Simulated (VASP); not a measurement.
# Atoms in Si₃N₄

Si₃N₄, hexagonal, space group P6₃/m (No. 176), with a = 7.627 Å and c = 2.911 Å. This is the relaxed structure, by PBEsol in VASP.

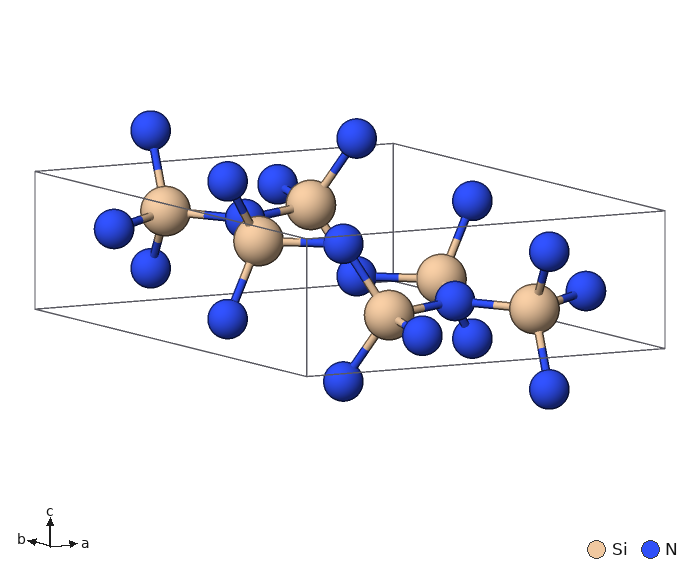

Thin lines mark the conventional cell. Atoms beyond the cell are drawn where they complete the neighbours of those inside.

Each Si has four N neighbours, 1.73–1.74 Å away, at the corners of a tetrahedron. The SiN₄ tetrahedra share corners with one another. Each N is bound to three Si. The bonds link all atoms into one three-dimensional net.

With 2 formula units in a cell of 146.7 Å³ the density is 3.18 g/cm³.

Cost of the run (VASP, cell relaxation, PBEsol, Si3N4, 14 atoms, k-mesh 4×4×8, cutoff 520 eV): 1.8 min of wall time on 16 MPI ranks of Intel Xeon 6975P-C (Granite Rapids), shared host.
